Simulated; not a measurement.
**Single-point calculation of SiC**

The run: single-point calculation of SiC (12 atoms in the cell). Method and program: DFT r2SCAN, scalar-relativistic, plane waves, PAW, no spin polarisation.

The structure derives from an entry of the Crystallography Open Database. Figures and captions count atoms from 1; the log counts them from 0 in places.

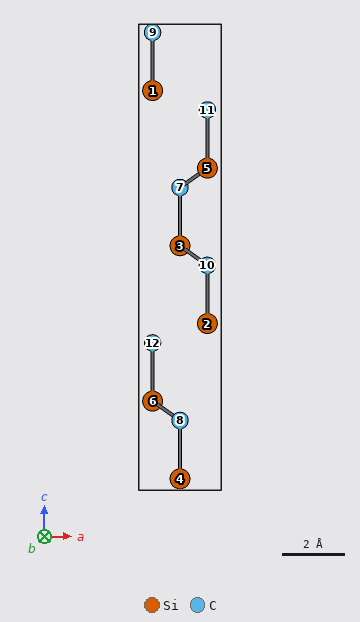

*The input geometry (ball-and-stick view of the cell of the calculation, along the b axis; atoms are numbered from 1 in the order of the input). An atom can appear more than once, as a periodic image.*

Near neighbours in the periodic cell (some may lie outside the picture): Si has 4 C at 1.88 to 1.89 Å; C has 4 Si at 1.88 to 1.89 Å.

Summary

- outcome: converged
- space group (tolerance 0.01 Å): P6₃mc (186)
- electrons treated: 48
- free energy: −5348.0062 eV
- Fermi energy: 10.619 eV
- gap on the k-point mesh: 2.39 eV
- gap on the band path: 2.38 eV
- hardware: 2 threads of Oxide Virtual Turin-like (Zen 5), 32 GiB of memory available, shared host
- wall time: 72 s (CPU time 2.4 min)
- peak memory: 0.84 GiB

Input file
```yaml
crystal:
  lattice:
    - [1.5393256054, -2.6660640079, 0.0]
    - [1.5393256054, 2.6660640079, 0.0]
    - [0.0, 0.0, 15.1076544044]
  atoms:
    - { symbol: Si, position: [0.1666896111, 0.8333103889, 0.8577007513] }
    - { symbol: Si, position: [0.8333103889, 0.1666896111, 0.3577007513] }
    - { symbol: Si, position: [0.4999842, 0.5000158, 0.5244962038] }
    - { symbol: Si, position: [0.5000158, 0.4999842, 0.0244962038] }
    - { symbol: Si, position: [0.833360102, 0.166639898, 0.6912230327] }
    - { symbol: Si, position: [0.166639898, 0.833360102, 0.1912230327] }
    - { symbol: C, position: [0.4999941562, 0.5000058438, 0.6498334688] }
    - { symbol: C, position: [0.5000058438, 0.4999941562, 0.1498334688] }
    - { symbol: C, position: [0.16665442, 0.83334558, 0.9826820659] }
    - { symbol: C, position: [0.83334558, 0.16665442, 0.4826820659] }
    - { symbol: C, position: [0.8333228888, 0.1666771112, 0.8162044775] }
    - { symbol: C, position: [0.1666771112, 0.8333228888, 0.3162044775] }
basis:
  ecutwfc: 500
kpoints:
  mp_grid: { grid: [12, 12, 2] }
  band_path: { path: [VBM, CBM], npoints: 2 }
hamiltonian:
  xc: r2scan
scf:
  occupations: { method: gaussian, width: 0.02 }
output:
  forces: false
  stress: false
  eigenvalues: true
checkpoint:
  read: start.run
  write: ck
  compress: false
  write_wavefunctions: false
  write_every: 100000
```

Command:
```bash
dft run input.yaml --threads 2 --pin off --max-ram 5120MiB --backend cpu --events-out ev --progress --plain --runs-dir out
```

The program's output
```
Engine: dft, x86_64-unknown-linux-gnu
Pseudopotentials: kind: paw
Pseudopotential: Si, paw, valence charge 4, recommended cutoff 500 eV (meta_gga), Si.paw
Pseudopotential: C, paw, valence charge 4, recommended cutoff 500 eV (meta_gga), C.paw
Functional definition: r2SCAN
  parameter k0 = 0.174
  parameter k1 = 0.065
  parameter a1 = 4.9479
  exchange = r2scan_x(k0 = k0, k1 = k1, a1 = a1)
  correlation = r2scan_c
Crystal: 12 atoms, lattice volume = 124.002 Å³
Basis set: ecut = 500 eV, 3199 PW (Γ), exchange–correlation on 96×96×480 points (64 copies of the dense FFT grid, shifted against one another)
Bands: 36, of which v1, the nominal top of the filled ones, is band 24 counted from 1 (23 counted from 0)
Symmetry: 4 space group operations
Space group: Cmc21 (ITA 36), of the structure as read, at distance tolerance 5.0e-5 Å
k-points: 86 of 288
Non-local potential: Si, projectors of the file, l = 0: 2, l = 1: 2, l = 2: 2
Non-local potential: C, projectors of the file, l = 0: 2, l = 1: 2, l = 2: 1
PAW form: soft (Blöchl's): semilocal exchange-correlation on the pseudo side does not see the compensation charge
PAW frozen core: Si, regenerated for the run's functional (the file was generated under x = pbe(κ = 0.804, μ = 0.2195149727645171), c = pbe(β = 0.06672455060314922))
PAW frozen core: C, regenerated for the run's functional (the file was generated under x = pbe(κ = 0.804, μ = 0.2195149727645171), c = pbe(β = 0.06672455060314922))
PAW one-centre angular grid: Si, 302 points (default); XC on 160 Gauss nodes
PAW one-centre angular grid: C, 302 points (default); XC on 239 of its mesh's 2573 points in the sphere
Initial density: read from a saved state, or passed on in memory by an earlier SCF of this step, an earlier step, the calling program or the single point that the run made first
Stability of the state it starts from, as read at its close in the unpolarized treatment: not read negative (Ritz values of 1 − χ₀K, real part plus size of imaginary part, from 1.0 to 1.6, by its mixing steps under the symmetry group of the SCF that read it)
Initial wavefunctions: pseudopotential atomic-orbital guess
Functional: x = r2scan, c = r2scan; τ floored in thin density (d = 2e-4 eV/Å³)
iter 1 solved again at ethr=1.08e-7 eV; its pass at ethr=3.10e-3 eV (dr2=5.17e-5 eV) is discarded
SCF iter   1: F=—  HF=-5348.006168 eV  |F-HF|=—  |Δ(HF+E_count)|=         —  Δρ=7.83e-6  dr2=4.31e-8  dr2_τ=1.13e-9  ethr=1.08e-7  ⟨swp⟩=3.5  Hψ=25731  notcnv=0
preconditioner: auto → none  [insulator: Δε(μ)=2.386 eV  Ē_g=12.790 eV  σ=0.020 eV  W_gap=1.00  n_scr=10 (ndim 8)  ℏωp=23.1 eV  f_vac=0.000  D(μ)=0.00/eV (n_scr^D=0)  ε∞_Penn≈4.3]
SCF iter   2: F=-5348.006168 eV  HF=-5348.006168 eV  |F-HF|=3.45e-9  |Δ(HF+E_count)|=   6.72e-8  Δρ=3.83e-6  dr2=8.22e-9  dr2_τ=3.44e-10  ethr=8.98e-11  ⟨swp⟩=6.2  Hψ=9699  notcnv=0
SCF 1 converged in 2 iterations: F = -5348.006168 eV  dr2 = 8.22e-9
  greatest PAW one-centre occupation: 0.659 electrons in one spin orbital (limit 2), on the C atom at site 7 (counted from 0), in its partial waves of l = 0
NSCF: frozen V_eff on 52 k-points
NSCF: frozen V_eff on 52 k-points
NSCF: frozen V_eff on 52 k-points
NSCF: frozen V_eff on 52 k-points
NSCF: frozen V_eff on 52 k-points
NSCF: frozen V_eff on 28 k-points
NSCF: frozen V_eff on 24 k-points
NSCF: frozen V_eff on 24 k-points
NSCF: frozen V_eff on 24 k-points
NSCF: frozen V_eff on 10 k-points
NSCF: frozen V_eff on 24 k-points
NSCF: frozen V_eff on 5 k-points
NSCF: frozen V_eff on 19 k-points
NSCF: frozen V_eff on 3 k-points
SCF converged after 2 iterations
Free energy (F): -5348.006168 eV
Harris-Foulkes:  -5348.006168 eV  (|F-HF|=3.45e-9)
Internal energy: -5348.006168 eV  (E = F + TS)
E sigma→0 (E₀):  -5348.006168 eV
Fermi energy:    10.618906 eV
--- Per-component energies (eV) ---
  E_band       = 153.372839
  E_kinetic    = 816.282478
  E_local      = -622.952775  (includes V_loc(G=0)·N_el)
  E_nonlocal   = 302.172222
  E_hartree    = 195.601733
  E_xc         = -608.201416
  E_vxc        = -711.914082  (∫ρ·V_xc dr)
  E_paw        = -3721.738089  (= ΣΔE_a)
  E_vpaw       = -54.838904  (= ΣTr[D̂ρ^β])
  E_aug_tail   = 0.000049  (compensation charges beyond the density's cutoff)
  E_vtau       = 33.420055  (kinetic-family band-sum trace: ∫τ·v_τ [+ j·A + Jᵃ·Aᵃ] dr)
  E_ewald      = -1708.563129
  E_core_change = -0.607240  (= ΣΔE_core)
  E_smearing   = -0.000000  (= −TS)
  E_closure    = -0.000000  (closes the sum)
  Σ components = -5348.006168   (vs F -5348.006168, Δ=0.00e0)
--- Band table (eV; the first three rows and the last of 86) ---
  k-point 0: bands = ["-6.8204", "-6.2793", "-6.2438", "-4.7054", "-4.6741", "-3.1905", "0.5437", "2.9241", "2.9670", "6.8937", "6.9235", "8.2211", "8.2228", "8.4183", "8.4199", "8.5312", "8.5329", "9.0225", "9.0242", "9.1091", "9.1107", "9.3880", "9.4241", "9.4258", "15.1663", "15.3440", "15.7500", "16.2673", "16.3079", "16.6865", "16.8700", "16.8703", "17.1160", "17.1163", "17.3463", "17.4168"]
  k-point 1: bands = ["-6.6797", "-6.6797", "-5.5832", "-5.5832", "-3.7217", "-3.7217", "1.3044", "1.3044", "4.9019", "4.9019", "8.2833", "8.2833", "8.2850", "8.2850", "8.6283", "8.6283", "8.7558", "8.7558", "8.7574", "8.7574", "9.3241", "9.3241", "9.3257", "9.3257", "15.2356", "15.2356", "15.9879", "15.9879", "16.6873", "16.6873", "16.9677", "16.9677", "16.9680", "16.9680", "17.3776", "17.3776"]
  k-point 2: bands = ["-6.6953", "-6.1561", "-6.1202", "-4.5889", "-4.5575", "-3.0865", "0.6585", "3.0040", "3.0471", "6.8365", "6.8753", "7.5207", "7.8052", "7.9078", "7.9753", "8.2293", "8.3143", "8.5626", "8.6491", "8.9261", "8.9599", "8.9937", "9.3075", "9.3748", "15.4710", "15.6798", "15.9112", "16.3698", "16.4991", "16.6195", "16.7593", "16.9606", "17.1640", "17.2187", "17.3024", "17.3829"]
  k-point 85: bands = ["-3.2235", "-3.2235", "-2.6961", "-2.6961", "-1.9437", "-1.9437", "0.7287", "0.7287", "1.6644", "1.6644", "2.0789", "2.0789", "5.0715", "5.0715", "5.8331", "5.8331", "6.1521", "6.1521", "6.9621", "6.9621", "7.6363", "7.6363", "8.0548", "8.0548", "11.8701", "11.8701", "13.3061", "13.3061", "14.7647", "14.7647", "15.4584", "15.4584", "16.8229", "16.8229", "17.6073", "17.6073"]
```

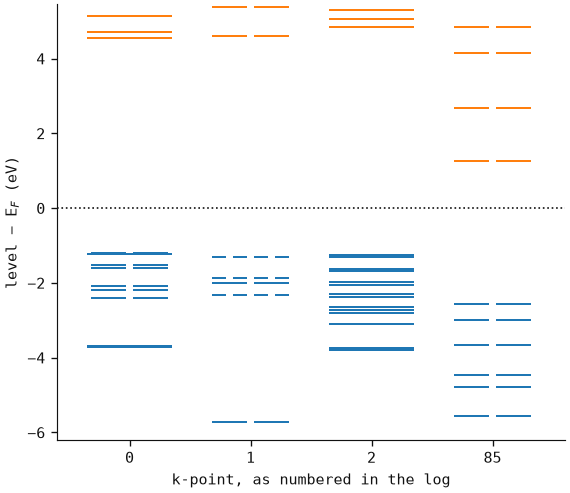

*Kohn–Sham levels near the Fermi level (dotted) at the few k-points that the log prints; levels within 0.02 eV of each other stand side by side.*

Among these points the highest filled and lowest empty levels are 2.44 eV apart; the gap on the full mesh, 2.39 eV, has an edge at a point that isn't printed.
